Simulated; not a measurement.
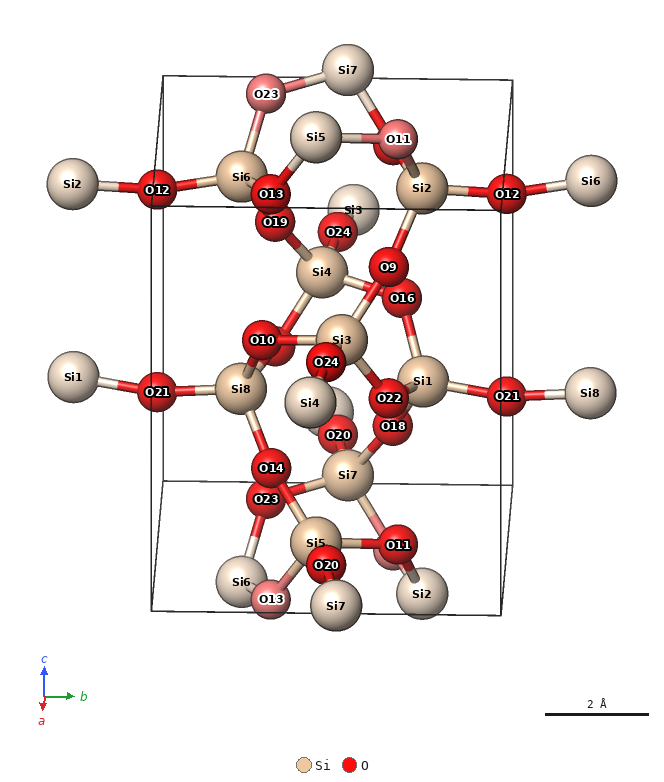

*The starting structure (ball-and-stick view of the cell of the calculation, seen at an oblique angle; neighbours outside the cell are drawn fainter; atoms are numbered from 1 in the order of the input). An atom can appear more than once, as a periodic image.*

# SiO₂: molecular dynamics (part 1 of 6)

The run: molecular dynamics of SiO₂ (P-4c2, 24 atoms in the cell). Method and program: DFT PBE, scalar-relativistic, plane waves, PAW, no spin polarisation.

The structure derives from a Materials Project entry. It belongs to a series of runs on one base structure; here: dynamics (NVT, Langevin thermostat) at 3000 K, volume × 1.1. Figures and captions count atoms from 1; the log counts them from 0 in places.

**Log**
```
Warning: md: disabling space-group detection — thermal motion breaks the input geometry's symmetry, so no spatial operation reduces the k-mesh or symmetrises the density; time reversal is kept, so that k and −k are solved as one point where they differ and the mesh holds both, and exact exchange and, on two spinor components, a DFT+U term hold to it where the run has them: on two components no moment then forms, and a state that bears one, which a typed moment (crystal.atoms[].spin; refused beside efield: under a hybrid functional) reaches, can lie lower, under hf by electronvolts; crystal.symmetry.detect: false (a key that needs symmetry detection or time reversal refuses this as the deck is read) with time_reversal: false beside it drops time reversal too
Warning: output.stress: scf.convergence.dr2_threshold = 1e-7 eV (the SCF's general default) is looser than the 2.4e-9 eV advised for a printed stress (1e-10 eV for each atom of the cell: 24). What an SCF threshold leaves in a stress goes as its square root, and in the free energy as the threshold itself, and one threshold admits the most on a small cell: of the crystals measured, under no hybrid functional and no lock of the moments, on runs that ended without the residual-converged pass, on stresses that held no estimate of that error, the worst erred by over 100 MPa in a component at 1e-7 eV an atom and by under 5 at 1e-10. Set scf.convergence.dr2_threshold to 2.4e-9 eV or tighter. The threshold is an SCF's pass mark: one that does not reach it within its budget of iterations ends unconverged, or closes short of it on a stop that the run arms, and scf.convergence.dr2_threshold's page says what that costs each kind of run
band count auto-derived: 95 (N_el = 128.0; filled up to band 64; 88 by the electrons, moments and atoms)
Engine: dft, aarch64-unknown-linux-gnu
Pseudopotentials: kind: paw
Pseudopotential: Si, paw, valence charge 4, recommended cutoff 420 eV (normal), Si.paw
Pseudopotential: O, paw, valence charge 6, recommended cutoff 420 eV (normal), O.paw
Functional definition: PBE
  parameter kappa = 0.804
  parameter beta = 0.06672455060314922
  exchange = pbe_x(kappa = kappa, mu = beta*pi^2/3)
  correlation = pbe_c(beta = beta)
Crystal: 24 atoms, lattice volume = 391.255 Å³
Basis set: ecut = 420 eV, 7633 PW (Γ), exchange–correlation on 96×96×120 points (8 copies of the dense FFT grid, shifted against one another)
Bands: 95, of which v1, the nominal top of the filled ones, is band 64 counted from 1 (63 counted from 0)
Symmetry: 1 space group operations
k-points: 2 of 4 (time reversal used)
Non-local potential: Si, projectors of the file, l = 0: 2, l = 1: 2, l = 2: 2
Non-local potential: O, projectors of the file, l = 0: 2, l = 1: 2, l = 2: 1
PAW form: soft (Blöchl's): semilocal exchange-correlation on the pseudo side does not see the compensation charge
PAW one-centre angular grid: Si, 110 points (default); XC on 64 Gauss nodes
PAW one-centre angular grid: O, 110 points (default); XC on 64 Gauss nodes
Initial density: superposition of atomic densities (neutral atoms: chi_scale 0, normalization atom), corrected by the library's trained network
Initial wavefunctions: pseudopotential atomic-orbital guess
Functional: x = pbe(κ = 0.804, μ = 0.2195149727645171), c = pbe(β = 0.06672455060314922)
SCF iter   1: F=—  HF=-14187.645877 eV  |F-HF|=—  |Δ(HF+E_count)|=         —  Δρ=2.27e-3  dr2=1.93e-2  ethr=1.77e-3  ⟨swp⟩=7.0  Hψ=970  notcnv=0
preconditioner: auto → Resta (q_TF=auto, 2.265 Å⁻¹)  ε∞=2.8  [insulator: Δε(μ)=5.135 eV  Ē_g=15.904 eV  σ=0.259 eV  W_gap=1.00  n_scr=82 (ndim 8)  ℏωp=21.2 eV  f_vac=0.285  D(μ)=0.00/eV (n_scr^D=0)  ε∞_Penn≈2.8  vacuum switching on, ρ_ref=1.8e-2 e/Å³]
SCF iter   2: F=—  HF=-14187.657226 eV  |F-HF|=—  |Δ(HF+E_count)|=   1.13e-2  Δρ=1.05e-3  dr2=3.69e-3  ethr=1.50e-5  ⟨swp⟩=2.0  Hψ=316  notcnv=0
SCF iter   3: F=—  HF=-14187.664908 eV  |F-HF|=—  |Δ(HF+E_count)|=   7.68e-3  Δρ=4.45e-4  dr2=1.03e-3  ethr=2.88e-6  ⟨swp⟩=2.0  Hψ=280  notcnv=0
SCF iter   4: F=—  HF=-14187.665803 eV  |F-HF|=—  |Δ(HF+E_count)|=   8.95e-4  Δρ=1.35e-4  dr2=5.50e-5  ethr=8.03e-7  ⟨swp⟩=2.0  Hψ=270  notcnv=0
SCF iter   5: F=—  HF=-14187.664097 eV  |F-HF|=—  |Δ(HF+E_count)|=   1.71e-3  Δρ=6.11e-5  dr2=9.43e-6  ethr=4.30e-8  ⟨swp⟩=2.0  Hψ=286  notcnv=0
SCF iter   6: F=—  HF=-14187.664096 eV  |F-HF|=—  |Δ(HF+E_count)|=   1.77e-6  Δρ=1.93e-5  dr2=1.15e-6  ethr=7.37e-9  ⟨swp⟩=2.0  Hψ=274  notcnv=0
SCF iter   7: F=-14187.664096 eV  HF=-14187.664096 eV  |F-HF|=2.01e-8  |Δ(HF+E_count)|=   8.42e-8  Δρ=5.42e-6  dr2=7.62e-8  ethr=7.81e-11  ⟨swp⟩=3.5  Hψ=735  notcnv=0
SCF 1 converged in 7 iterations: F = -14187.664096 eV  dr2 = 7.62e-8
  greatest PAW one-centre occupation: 0.860 electrons in one spin orbital (limit 2), on the O atom at site 14 (counted from 0), in its partial waves of l = 0
md step     0: t =     0.00 fs  T =  2875.0 K  F+E_penalty+E_count = -14187.66409563 eV  E_kin = 8.918940 eV  P_inst = -9.9315 GPa  (7 SCF iters)
Initial density: handed on by an earlier stage of this run
Initial wavefunctions: those handed on with the density
iter 1 solved again at ethr=2.50e-4 eV; its pass at ethr=3.10e-3 eV (dr2=3.20e-1 eV) is discarded
SCF iter   1: F=—  HF=-14187.314425 eV  |F-HF|=—  |Δ(HF+E_count)|=         —  Δρ=9.03e-3  dr2=3.25e-1  ethr=2.50e-4  ⟨swp⟩=1.0  Hψ=1064  notcnv=0
preconditioner: auto → Resta (q_TF=auto, 2.265 Å⁻¹)  ε∞=2.8  [insulator: Δε(μ)=5.103 eV  Ē_g=15.871 eV  σ=0.259 eV  W_gap=1.00  n_scr=82 (ndim 8)  ℏωp=21.2 eV  f_vac=0.284  D(μ)=0.00/eV (n_scr^D=0)  ε∞_Penn≈2.8  vacuum switching on, ρ_ref=1.8e-2 e/Å³]
SCF iter   2: F=—  HF=-14187.212353 eV  |F-HF|=—  |Δ(HF+E_count)|=   1.02e-1  Δρ=4.02e-3  dr2=4.82e-2  ethr=2.50e-4  ⟨swp⟩=2.5  Hψ=287  notcnv=0
SCF iter   3: F=—  HF=-14187.198689 eV  |F-HF|=—  |Δ(HF+E_count)|=   1.37e-2  Δρ=1.15e-3  dr2=3.42e-3  ethr=3.77e-5  ⟨swp⟩=2.0  Hψ=285  notcnv=0
SCF iter   4: F=—  HF=-14187.198299 eV  |F-HF|=—  |Δ(HF+E_count)|=   3.90e-4  Δρ=4.94e-4  dr2=6.71e-4  ethr=2.67e-6  ⟨swp⟩=2.0  Hψ=281  notcnv=0
SCF iter   5: F=—  HF=-14187.198243 eV  |F-HF|=—  |Δ(HF+E_count)|=   5.60e-5  Δρ=1.36e-4  dr2=5.48e-5  ethr=5.24e-7  ⟨swp⟩=3.0  Hψ=289  notcnv=0
SCF iter   6: F=—  HF=-14187.197097 eV  |F-HF|=—  |Δ(HF+E_count)|=   1.15e-3  Δρ=4.74e-5  dr2=6.62e-6  ethr=4.28e-8  ⟨swp⟩=2.0  Hψ=286  notcnv=0
SCF iter   7: F=—  HF=-14187.197097 eV  |F-HF|=—  |Δ(HF+E_count)|=   8.86e-8  Δρ=8.55e-6  dr2=1.59e-7  ethr=5.17e-9  ⟨swp⟩=2.0  Hψ=274  notcnv=0
SCF iter   8: F=-14187.197097 eV  HF=-14187.197097 eV  |F-HF|=2.57e-8  |Δ(HF+E_count)|=   1.56e-7  Δρ=4.15e-6  dr2=4.91e-8  ethr=7.81e-11  ⟨swp⟩=4.5  Hψ=564  notcnv=0
SCF 2 converged in 8 iterations: F = -14187.197097 eV  dr2 = 4.91e-8
[... from here on the iterations of each SCF are left out, up to the last one ...]
md step     1: t =     2.00 fs  T =  2711.2 K  F+E_penalty+E_count = -14187.19709737 eV  E_kin = 8.410899 eV  P_inst = -9.8489 GPa  (8 SCF iters)
[... from here on the SCF iterations and repeated set-up lines of each step are left out, up to the last step ...]
SCF 3 converged in 8 iterations: F = -14186.026578 eV  dr2 = 4.78e-8
md step     2: t =     4.00 fs  T =  2458.3 K  F+E_penalty+E_count = -14186.02657766 eV  E_kin = 7.626331 eV  P_inst = -9.0917 GPa  (8 SCF iters)
SCF 4 converged in 8 iterations: F = -14184.620003 eV  dr2 = 3.27e-8
md step     3: t =     6.00 fs  T =  1946.7 K  F+E_penalty+E_count = -14184.62000325 eV  E_kin = 6.039006 eV  P_inst = -8.3184 GPa  (8 SCF iters)
SCF 5 converged in 8 iterations: F = -14183.463899 eV  dr2 = 2.56e-8
md step     4: t =     8.00 fs  T =  1558.0 K  F+E_penalty+E_count = -14183.46389947 eV  E_kin = 4.833186 eV  P_inst = -7.8040 GPa  (8 SCF iters)
SCF 6 converged in 7 iterations: F = -14182.832589 eV  dr2 = 1.95e-8
md step     5: t =    10.00 fs  T =  1616.6 K  F+E_penalty+E_count = -14182.83258918 eV  E_kin = 5.015054 eV  P_inst = -7.6261 GPa  (7 SCF iters)
SCF 7 converged in 8 iterations: F = -14182.831509 eV  dr2 = 5.55e-8
md step     6: t =    12.00 fs  T =  1691.8 K  F+E_penalty+E_count = -14182.83150931 eV  E_kin = 5.248474 eV  P_inst = -8.1681 GPa  (8 SCF iters)
SCF 8 converged in 7 iterations: F = -14183.143128 eV  dr2 = 6.01e-8
md step     7: t =    14.00 fs  T =  1759.9 K  F+E_penalty+E_count = -14183.14312761 eV  E_kin = 5.459680 eV  P_inst = -8.9865 GPa  (7 SCF iters)
SCF 9 converged in 8 iterations: F = -14183.357166 eV  dr2 = 6.66e-8
md step     8: t =    16.00 fs  T =  1964.8 K  F+E_penalty+E_count = -14183.35716614 eV  E_kin = 6.095339 eV  P_inst = -9.6215 GPa  (8 SCF iters)
SCF 10 converged in 8 iterations: F = -14183.347229 eV  dr2 = 4.57e-8
md step     9: t =    18.00 fs  T =  1903.9 K  F+E_penalty+E_count = -14183.34722940 eV  E_kin = 5.906276 eV  P_inst = -10.1501 GPa  (8 SCF iters)
SCF 11 converged in 9 iterations: F = -14183.163048 eV  dr2 = 1.75e-8
md step    10: t =    20.00 fs  T =  2019.4 K  F+E_penalty+E_count = -14183.16304786 eV  E_kin = 6.264626 eV  P_inst = -10.0514 GPa  (9 SCF iters)
SCF 12 converged in 7 iterations: F = -14182.820844 eV  dr2 = 7.36e-8
md step    11: t =    22.00 fs  T =  2029.3 K  F+E_penalty+E_count = -14182.82084408 eV  E_kin = 6.295417 eV  P_inst = -9.5217 GPa  (7 SCF iters)
SCF 13 converged in 7 iterations: F = -14182.482528 eV  dr2 = 9.94e-8
md step    12: t =    24.00 fs  T =  1834.6 K  F+E_penalty+E_count = -14182.48252837 eV  E_kin = 5.691261 eV  P_inst = -8.7940 GPa  (7 SCF iters)
SCF 14 converged in 8 iterations: F = -14182.296816 eV  dr2 = 4.61e-8
md step    13: t =    26.00 fs  T =  2017.3 K  F+E_penalty+E_count = -14182.29681623 eV  E_kin = 6.258173 eV  P_inst = -7.6514 GPa  (8 SCF iters)
SCF 15 converged in 7 iterations: F = -14182.104778 eV  dr2 = 8.81e-8
md step    14: t =    28.00 fs  T =  1973.5 K  F+E_penalty+E_count = -14182.10477785 eV  E_kin = 6.122192 eV  P_inst = -6.5486 GPa  (7 SCF iters)
SCF 16 converged in 7 iterations: F = -14181.932158 eV  dr2 = 6.10e-8
md step    15: t =    30.00 fs  T =  2003.0 K  F+E_penalty+E_count = -14181.93215785 eV  E_kin = 6.213833 eV  P_inst = -5.4730 GPa  (7 SCF iters)
SCF 17 converged in 7 iterations: F = -14181.964357 eV  dr2 = 3.43e-8
md step    16: t =    32.00 fs  T =  1979.0 K  F+E_penalty+E_count = -14181.96435691 eV  E_kin = 6.139264 eV  P_inst = -4.8072 GPa  (7 SCF iters)
SCF 18 converged in 7 iterations: F = -14182.255187 eV  dr2 = 2.18e-8
md step    17: t =    34.00 fs  T =  2210.4 K  F+E_penalty+E_count = -14182.25518727 eV  E_kin = 6.857139 eV  P_inst = -4.3486 GPa  (7 SCF iters)
SCF 19 converged in 7 iterations: F = -14182.554534 eV  dr2 = 3.63e-8
md step    18: t =    36.00 fs  T =  2521.8 K  F+E_penalty+E_count = -14182.55453422 eV  E_kin = 7.823189 eV  P_inst = -4.0768 GPa  (7 SCF iters)
SCF 20 converged in 7 iterations: F = -14182.278860 eV  dr2 = 1.75e-8
md step    19: t =    38.00 fs  T =  2491.4 K  F+E_penalty+E_count = -14182.27885976 eV  E_kin = 7.729065 eV  P_inst = -3.7747 GPa  (7 SCF iters)
SCF 21 converged in 8 iterations: F = -14181.718365 eV  dr2 = 7.68e-8
md step    20: t =    40.00 fs  T =  2434.6 K  F+E_penalty+E_count = -14181.71836535 eV  E_kin = 7.552679 eV  P_inst = -3.3636 GPa  (8 SCF iters)
SCF 22 converged in 7 iterations: F = -14181.425357 eV  dr2 = 3.82e-8
md step    21: t =    42.00 fs  T =  2566.3 K  F+E_penalty+E_count = -14181.42535687 eV  E_kin = 7.961129 eV  P_inst = -3.1154 GPa  (7 SCF iters)
SCF 23 converged in 7 iterations: F = -14181.269328 eV  dr2 = 5.72e-8
md step    22: t =    44.00 fs  T =  2485.4 K  F+E_penalty+E_count = -14181.26932802 eV  E_kin = 7.710284 eV  P_inst = -3.3207 GPa  (7 SCF iters)
SCF 24 converged in 7 iterations: F = -14181.141572 eV  dr2 = 4.65e-8
md step    23: t =    46.00 fs  T =  2421.3 K  F+E_penalty+E_count = -14181.14157185 eV  E_kin = 7.511542 eV  P_inst = -3.8671 GPa  (7 SCF iters)
SCF 25 converged in 8 iterations: F = -14181.030240 eV  dr2 = 6.67e-8
md step    24: t =    48.00 fs  T =  2246.9 K  F+E_penalty+E_count = -14181.03024038 eV  E_kin = 6.970510 eV  P_inst = -4.8794 GPa  (8 SCF iters)
SCF 26 converged in 8 iterations: F = -14180.937648 eV  dr2 = 6.09e-8
md step    25: t =    50.00 fs  T =  2197.4 K  F+E_penalty+E_count = -14180.93764760 eV  E_kin = 6.817011 eV  P_inst = -5.9174 GPa  (8 SCF iters)
SCF 27 converged in 8 iterations: F = -14180.880809 eV  dr2 = 6.37e-8
md step    26: t =    52.00 fs  T =  2094.5 K  F+E_penalty+E_count = -14180.88080922 eV  E_kin = 6.497599 eV  P_inst = -7.0579 GPa  (8 SCF iters)
SCF 28 converged in 8 iterations: F = -14180.724790 eV  dr2 = 5.48e-8
md step    27: t =    54.00 fs  T =  2175.1 K  F+E_penalty+E_count = -14180.72479032 eV  E_kin = 6.747677 eV  P_inst = -7.9363 GPa  (8 SCF iters)
SCF 29 converged in 8 iterations: F = -14180.296246 eV  dr2 = 6.58e-8
md step    28: t =    56.00 fs  T =  2118.9 K  F+E_penalty+E_count = -14180.29624551 eV  E_kin = 6.573490 eV  P_inst = -8.4809 GPa  (8 SCF iters)
SCF 30 converged in 8 iterations: F = -14179.695651 eV  dr2 = 6.83e-8
md step    29: t =    58.00 fs  T =  2168.7 K  F+E_penalty+E_count = -14179.69565135 eV  E_kin = 6.727803 eV  P_inst = -8.5496 GPa  (8 SCF iters)
SCF 31 converged in 9 iterations: F = -14179.253613 eV  dr2 = 6.79e-8
md step    30: t =    60.00 fs  T =  1909.6 K  F+E_penalty+E_count = -14179.25361265 eV  E_kin = 5.924163 eV  P_inst = -8.8276 GPa  (9 SCF iters)
SCF 32 converged in 8 iterations: F = -14179.186686 eV  dr2 = 5.14e-8
md step    31: t =    62.00 fs  T =  1792.0 K  F+E_penalty+E_count = -14179.18668626 eV  E_kin = 5.559145 eV  P_inst = -8.9161 GPa  (8 SCF iters)
SCF 33 converged in 8 iterations: F = -14179.442297 eV  dr2 = 4.83e-8
md step    32: t =    64.00 fs  T =  1889.9 K  F+E_penalty+E_count = -14179.44229743 eV  E_kin = 5.862860 eV  P_inst = -8.5752 GPa  (8 SCF iters)
SCF 34 converged in 8 iterations: F = -14179.709894 eV  dr2 = 5.98e-8
md step    33: t =    66.00 fs  T =  1900.4 K  F+E_penalty+E_count = -14179.70989398 eV  E_kin = 5.895580 eV  P_inst = -8.1193 GPa  (8 SCF iters)
SCF 35 converged in 8 iterations: F = -14179.827801 eV  dr2 = 8.64e-8
md step    34: t =    68.00 fs  T =  2018.3 K  F+E_penalty+E_count = -14179.82780103 eV  E_kin = 6.261109 eV  P_inst = -7.4206 GPa  (8 SCF iters)
SCF 36 converged in 8 iterations: F = -14179.718711 eV  dr2 = 6.41e-8
md step    35: t =    70.00 fs  T =  2061.1 K  F+E_penalty+E_count = -14179.71871084 eV  E_kin = 6.393908 eV  P_inst = -6.4560 GPa  (8 SCF iters)
SCF 37 converged in 7 iterations: F = -14179.422312 eV  dr2 = 7.14e-8
md step    36: t =    72.00 fs  T =  2083.6 K  F+E_penalty+E_count = -14179.42231240 eV  E_kin = 6.463825 eV  P_inst = -5.1905 GPa  (7 SCF iters)
SCF 38 converged in 8 iterations: F = -14179.222551 eV  dr2 = 4.35e-8
md step    37: t =    74.00 fs  T =  2128.9 K  F+E_penalty+E_count = -14179.22255149 eV  E_kin = 6.604233 eV  P_inst = -3.9588 GPa  (8 SCF iters)
SCF 39 converged in 7 iterations: F = -14179.448774 eV  dr2 = 3.83e-8
md step    38: t =    76.00 fs  T =  1963.3 K  F+E_penalty+E_count = -14179.44877402 eV  E_kin = 6.090692 eV  P_inst = -3.5308 GPa  (7 SCF iters)
SCF 40 converged in 7 iterations: F = -14180.228434 eV  dr2 = 5.48e-8
md step    39: t =    78.00 fs  T =  2121.3 K  F+E_penalty+E_count = -14180.22843376 eV  E_kin = 6.580635 eV  P_inst = -3.7363 GPa  (7 SCF iters)
SCF 41 converged in 8 iterations: F = -14181.262003 eV  dr2 = 6.60e-8
md step    40: t =    80.00 fs  T =  2394.0 K  F+E_penalty+E_count = -14181.26200256 eV  E_kin = 7.426664 eV  P_inst = -4.3729 GPa  (8 SCF iters)
SCF 42 converged in 7 iterations: F = -14182.312091 eV  dr2 = 5.18e-8
md step    41: t =    82.00 fs  T =  2856.9 K  F+E_penalty+E_count = -14182.31209056 eV  E_kin = 8.862802 eV  P_inst = -4.9346 GPa  (7 SCF iters)
SCF 43 converged in 7 iterations: F = -14182.980247 eV  dr2 = 2.56e-8
md step    42: t =    84.00 fs  T =  3296.5 K  F+E_penalty+E_count = -14182.98024655 eV  E_kin = 10.226644 eV  P_inst = -5.2159 GPa  (7 SCF iters)
SCF 44 converged in 7 iterations: F = -14182.939784 eV  dr2 = 4.40e-8
md step    43: t =    86.00 fs  T =  3018.1 K  F+E_penalty+E_count = -14182.93978379 eV  E_kin = 9.362773 eV  P_inst = -5.4438 GPa  (7 SCF iters)
SCF 45 converged in 7 iterations: F = -14182.221989 eV  dr2 = 3.22e-8
md step    44: t =    88.00 fs  T =  3368.4 K  F+E_penalty+E_count = -14182.22198912 eV  E_kin = 10.449453 eV  P_inst = -4.2786 GPa  (7 SCF iters)
SCF 46 converged in 7 iterations: F = -14181.156697 eV  dr2 = 6.30e-8
md step    45: t =    90.00 fs  T =  3019.4 K  F+E_penalty+E_count = -14181.15669724 eV  E_kin = 9.366749 eV  P_inst = -3.0709 GPa  (7 SCF iters)
SCF 47 converged in 7 iterations: F = -14180.330843 eV  dr2 = 5.43e-8
md step    46: t =    92.00 fs  T =  2721.8 K  F+E_penalty+E_count = -14180.33084281 eV  E_kin = 8.443675 eV  P_inst = -2.0284 GPa  (7 SCF iters)
SCF 48 converged in 7 iterations: F = -14180.130457 eV  dr2 = 6.85e-8
md step    47: t =    94.00 fs  T =  2355.8 K  F+E_penalty+E_count = -14180.13045672 eV  E_kin = 7.308193 eV  P_inst = -2.1543 GPa  (7 SCF iters)
SCF 49 converged in 8 iterations: F = -14180.470002 eV  dr2 = 7.27e-8
md step    48: t =    96.00 fs  T =  2544.9 K  F+E_penalty+E_count = -14180.47000195 eV  E_kin = 7.894839 eV  P_inst = -2.8235 GPa  (8 SCF iters)
SCF 50 converged in 8 iterations: F = -14181.062297 eV  dr2 = 3.25e-8
md step    49: t =    98.00 fs  T =  2925.1 K  F+E_penalty+E_count = -14181.06229708 eV  E_kin = 9.074459 eV  P_inst = -3.7264 GPa  (8 SCF iters)
SCF 51 converged in 9 iterations: F = -14181.499278 eV  dr2 = 1.75e-8
md step    50: t =   100.00 fs  T =  3188.2 K  F+E_penalty+E_count = -14181.49927836 eV  E_kin = 9.890625 eV  P_inst = -4.5969 GPa  (9 SCF iters)
SCF 52 converged in 7 iterations: F = -14181.347739 eV  dr2 = 8.60e-8
md step    51: t =   102.00 fs  T =  3359.1 K  F+E_penalty+E_count = -14181.34773906 eV  E_kin = 10.420667 eV  P_inst = -4.7906 GPa  (7 SCF iters)
SCF 53 converged in 8 iterations: F = -14180.770235 eV  dr2 = 2.31e-8
md step    52: t =   104.00 fs  T =  3613.8 K  F+E_penalty+E_count = -14180.77023507 eV  E_kin = 11.210825 eV  P_inst = -4.3531 GPa  (8 SCF iters)
SCF 54 converged in 7 iterations: F = -14180.049089 eV  dr2 = 8.58e-8
md step    53: t =   106.00 fs  T =  3679.9 K  F+E_penalty+E_count = -14180.04908924 eV  E_kin = 11.416000 eV  P_inst = -3.8555 GPa  (7 SCF iters)
SCF 55 converged in 7 iterations: F = -14179.326808 eV  dr2 = 8.91e-8
md step    54: t =   108.00 fs  T =  3450.7 K  F+E_penalty+E_count = -14179.32680829 eV  E_kin = 10.704755 eV  P_inst = -3.6299 GPa  (7 SCF iters)
SCF 56 converged in 7 iterations: F = -14178.733143 eV  dr2 = 6.40e-8
md step    55: t =   110.00 fs  T =  3286.1 K  F+E_penalty+E_count = -14178.73314279 eV  E_kin = 10.194337 eV  P_inst = -3.5751 GPa  (7 SCF iters)
SCF 57 converged in 7 iterations: F = -14178.266337 eV  dr2 = 8.46e-8
```

The PBE dynamics run behind this (24 atoms in its input) needed 13 min of wall time on 4 threads of Arm Neoverse V1, with a peak memory of 0.7 GiB. Launch command: `dft run input.yaml --threads 4 --pin off --max-ram 9216MiB --backend cpu --events-out ev --progress --plain --runs-dir out`. The host was shared with other jobs. The program was a development build.
